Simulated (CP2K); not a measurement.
# CH6Ge (methyl germane): AM1

Aim: the vertical ionisation energy of CH6Ge (methyl germane) at AM1, from 2 runs. 

The calculation is run with CP2K 2026.2.

12 further runs of the same task are left out: 8 that didn't finish, 4 set aside as unsound or not needed.

**Experimental background.**

NIST CCCBDB quotes, for the gas: dipole moment 0.64 D.

The results are compared with them further down.

## (1) The system as given

The species is CH6Ge (8 atoms), meant as a singlet with charge 0. SMILES: `[CH3][GeH3]`. The coordinates come from a PBE0-D4/def2-TZVP relaxation.

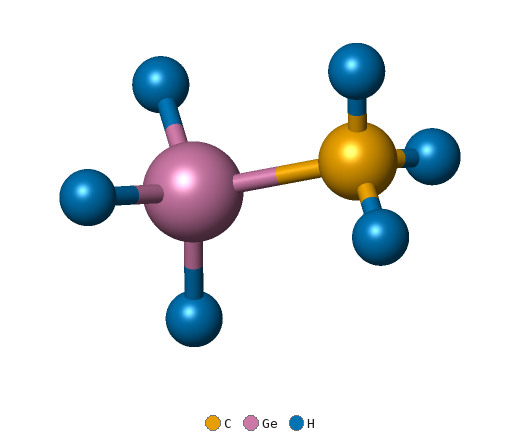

Viewed from a chosen angle; carbon amber, germanium pink, hydrogen blue.

## (2) The energy at AM1

Input file gas.inp:

```
&GLOBAL
   PROJECT_NAME gas
   RUN_TYPE ENERGY
   PRINT_LEVEL MEDIUM
&END GLOBAL

&FORCE_EVAL
   METHOD QUICKSTEP
   &DFT
      &QS
         METHOD AM1
         EPS_DEFAULT 1.0E-10
         &SE
            &COULOMB
               CUTOFF [angstrom] 50
               RC_RANGE [angstrom] 0
            &END COULOMB
            &EXCHANGE
               CUTOFF [angstrom] 50
               RC_RANGE [angstrom] 0
            &END EXCHANGE
         &END SE
      &END QS
      &POISSON
         PERIODIC NONE
         POISSON_SOLVER ANALYTIC
      &END POISSON
      &SCF
         SCF_GUESS ATOMIC
         EPS_SCF 1.0E-07
         MAX_SCF 100
         &DIAGONALIZATION
            ALGORITHM STANDARD
         &END DIAGONALIZATION
         &MIXING
            METHOD DIRECT_P_MIXING
            ALPHA 0.4
         &END MIXING
      &END SCF
      &PRINT
         &MOMENTS
            PERIODIC F
            REFERENCE COM
            MAX_MOMENT 1
         &END MOMENTS
         &MO ON
            ENERGIES T
            OCCUPATION_NUMBERS T
            NDIGITS 6
            &EACH
               QS_SCF 0
            &END EACH
            ADD_LAST NUMERIC
         &END MO
         &HIRSHFELD OFF
         &END HIRSHFELD
      &END PRINT
   &END DFT
   &SUBSYS
      &CELL
         ABC 11.2 10.5 11.4
         PERIODIC NONE
      &END CELL
      &COORD
         UNIT bohr
         C     -0.5875159     0.3596149    -1.8356800
         Ge     0.5610597    -0.3437412     1.6000311
         H     -2.6080110     0.7638273    -1.8453176
         H      0.4134721     1.9883698    -2.6047985
         H     -0.2354599    -1.2649827    -3.0537974
         H      0.0580146     1.9430164     3.3261070
         H      3.4149241    -0.9063126     1.6208181
         H     -0.8422509    -2.6478842     2.6873795
      &END COORD
      &TOPOLOGY
         &CENTER_COORDINATES
         &END CENTER_COORDINATES
      &END TOPOLOGY
   &END SUBSYS
&END FORCE_EVAL
```

Run with:

```console
$ OMP_NUM_THREADS=1 cp2k.psmp gas.inp > gas.out
```

What it wrote:

```text
CP2K| version string:                                       CP2K version 2026.2
[...]
 GLOBAL| Method name                                                        CP2K
[...]
 GLOBAL| Run type                                                         ENERGY
[...]
                             - Atoms:                                          8
[...]
                             - Spherical basis functions:                     14
[...]
 Number of electrons:                                                         14
[...]
     1 P_Mix/Diag. 0.40E+00    0.0     0.84918105        -7.3799041573 -7.38E+00
[...]
    23 DIIS/Diag.  0.42E-07    0.0     0.00000003       -10.7324298091 -3.73E-14
  *** SCF run converged in    23 steps ***
  Core-core repulsion energy [eV]:                            503.45977346400252
  Core Hamiltonian energy [eV]:                              -421.86052135230398
  Two-electron integral energy [eV]:                         -747.28703872047925
  Electronic energy [eV]:                                    -795.50404071254354
  Total energy [eV]:                                         -292.04426724854108
  Atomic reference energy [eV]:                               292.75055348870114
  Heat of formation [kcal/mol]:                                16.28734891466734
[...]
 SE_DIPOLE| Moment [Debye]          0.03025468      -0.01849536       0.09056998
 SE_DIPOLE| Derivative [a.u.]       0.00000000       0.00000000       0.00000000
 ENERGY| Total FORCE_EVAL ( QS ) energy [hartree]            -10.732429809084335
[...]
```

Wall time 0.28 s (1 thread of Arm Neoverse V1, shared host).

## (3) The doublet cation

Input file calc.inp:

```
&FORCE_EVAL
    METHOD QS
    &DFT
        CHARGE 1
        MULTIPLICITY 2
        LSD T
        &QS
            METHOD AM1
            EPS_DEFAULT 1.0E-10
            &SE
                &COULOMB
                    CUTOFF [angstrom] 50
                    RC_RANGE [angstrom] 0
                &END COULOMB
                &EXCHANGE
                    CUTOFF [angstrom] 50
                    RC_RANGE [angstrom] 0
                &END EXCHANGE
            &END SE
        &END QS
        &POISSON
            PERIODIC NONE
            POISSON_SOLVER ANALYTIC
        &END POISSON
        &SCF
            SCF_GUESS ATOMIC
            EPS_SCF 1.0E-07
            MAX_SCF 40
            &OT ON
                MINIMIZER CG
                PRECONDITIONER FULL_SINGLE_INVERSE
            &END OT
            &OUTER_SCF
                EPS_SCF 1.0E-07
                MAX_SCF 10
            &END OUTER_SCF
        &END SCF
        &PRINT
            &MOMENTS
                PERIODIC F
                REFERENCE COM
                MAX_MOMENT 1
            &END MOMENTS
            &MO_CUBES
                NLUMO 3
                NHOMO -1
                WRITE_CUBE F
            &END MO_CUBES
            &HIRSHFELD OFF
            &END HIRSHFELD
        &END PRINT
    &END DFT
    &SUBSYS
        &CELL
            ABC [angstrom] 11.2 10.5 11.4
            PERIODIC NONE
        &END CELL
        &COORD
            UNIT bohr
            C     -0.5875159     0.3596149    -1.8356800
            Ge     0.5610597    -0.3437412     1.6000311
            H     -2.6080110     0.7638273    -1.8453176
            H      0.4134721     1.9883698    -2.6047985
            H     -0.2354599    -1.2649827    -3.0537974
            H      0.0580146     1.9430164     3.3261070
            H      3.4149241    -0.9063126     1.6208181
            H     -0.8422509    -2.6478842     2.6873795
        &END COORD
        &TOPOLOGY
            &CENTER_COORDINATES
            &END CENTER_COORDINATES
        &END TOPOLOGY
    &END SUBSYS
&END FORCE_EVAL

&GLOBAL
    PROJECT calc
    RUN_TYPE ENERGY
    PRINT_LEVEL MEDIUM
&END GLOBAL
```

Run with:

```console
$ OMP_NUM_THREADS=1 cp2k.psmp -i calc.inp -o calc.out
```

What it wrote:

```text
CP2K| version string:                                       CP2K version 2026.2
[...]
 GLOBAL| Method name                                                        CP2K
[...]
 GLOBAL| Run type                                                         ENERGY
[...]
                             - Atoms:                                          8
[...]
                             - Spherical basis functions:                     14
[...]
 Number of electrons:                                                          7
[...]
     1 OT CG       0.80E-01    0.0     0.20196152        -7.9310330926 -7.93E+00
[...]
    26 OT CG       0.58E+00    0.0     0.00000007       -10.3330174077 -9.75E-13
  *** SCF run converged in    26 steps ***
  Core-core repulsion energy [eV]:                            503.45977346400252
  Core Hamiltonian energy [eV]:                              -399.19139155032576
  Two-electron integral energy [eV]:                         -770.88816998091193
  Electronic energy [eV]:                                    -784.63547654078184
  Total energy [eV]:                                         -281.17570307677920
  Atomic reference energy [eV]:                               292.75055348870114
  Heat of formation [kcal/mol]:                               266.92241271941418
[...]
 SE_DIPOLE| Moment [Debye]          1.02081045      -0.62502811       3.05427865
 SE_DIPOLE| Derivative [a.u.]       0.00000000       0.00000000       0.00000000
 *** WARNING in qs_scf_post_se.F:140 :: Printing of MO cube files not ***
 *** implemented for Semi-Empirical method.                           ***
 ENERGY| Total FORCE_EVAL ( QS ) energy [hartree]            -10.333017407677078
[...]
```

It took 1.5 s on 1 thread of Arm Neoverse V1, shared host.

## (4) Summary of results

At AM1:

| quantity | value |
| --- | --- |
| singlet CH6Ge: total energy | -10.73243 Eh |
| singlet CH6Ge: dipole moment | 0.10 D |
| singlet CH6Ge: HOMO energy | -11.28 eV |
| singlet CH6Ge: heat of formation | 16.3 kcal/mol |
| doublet cation: total energy | -10.33302 Eh |
| doublet cation: heat of formation | 266.9 kcal/mol |
| vertical ionisation energy (to the doublet cation) | 10.869 eV |

The vertical ionisation energy comes to 10.87 eV (1049 kJ/mol). The measured dipole moment is 0.64 D (NIST CCCBDB); the computed value is 0.54 D (85 %) too low.
